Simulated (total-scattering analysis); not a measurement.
# Heat capacity and thermal expansion of bcc Fe

432 atoms of bcc Fe were heated step by step at zero pressure. The method: classical molecular dynamics, MEAM Al-Si-Mg-Cu-Fe potential (Jelinek et al., Phys. Rev. B 85, 245102 (2012)). Each point is an average over 5.2 ps; the energy holds the mean potential energy and 3/2 kT of motion.

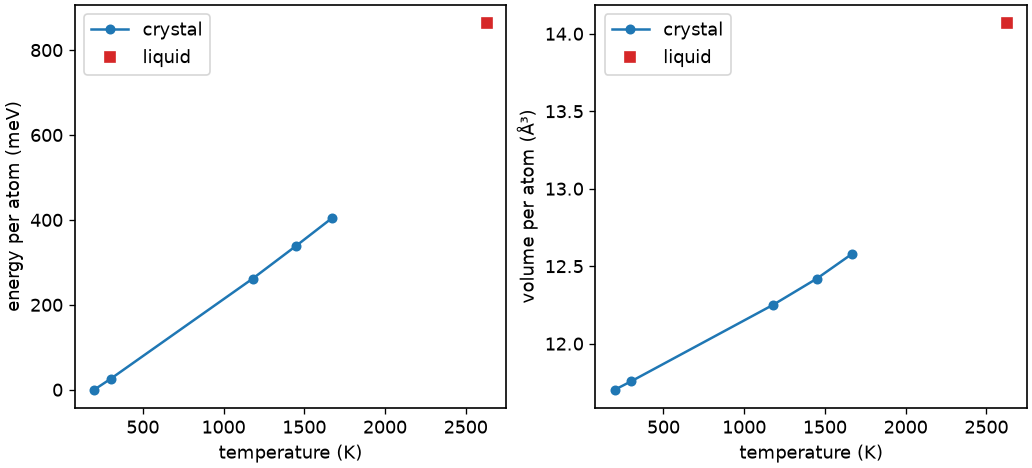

In the crystal the energy rises in a nearly straight line. Up to 1180 K its slope is 3.10 k per atom (k is Boltzmann's constant). Classical mechanics gives 3 k for atoms on harmonic springs, half in motion and half in the springs: the rule of Dulong and Petit. Quantum effects, which this run leaves out, would lower it at low temperature. The volume per atom grows with it. A straight line up to 1180 K means a linear expansion coefficient of 16 × 10⁻⁶ per K (a third of the relative slope of the volume). That is this potential's value, not a measured one. The crystal still holds at 1670 K, and the run at 2630 K is liquid. The melting point can't be read off from that: a small perfect crystal without a surface overheats, so it may even lie below 1670 K. Against the crystal's line, carried on to 2630 K, the liquid lies about 177 meV per atom higher and takes 6 % more room.

| T (K) | state | energy from the first point (meV/atom) | volume (Å³/atom) |
| --- | --- | --- | --- |
| 200 | crystal | 0.0 | 11.703 |
| 300 | crystal | 25.1 | 11.756 |
| 1180 | crystal | 261.3 | 12.250 |
| 1450 | crystal | 338.8 | 12.419 |
| 1670 | crystal | 403.5 | 12.580 |
| 2630 | liquid | 862.8 | 14.067 |

Unless a measurement is named, the values are calculated.

The run (LAMMPS, dynamics of 29067 steps in all, Fe, 432 atoms) took 3.2 min on 1 thread of Arm Neoverse V1, shared host.
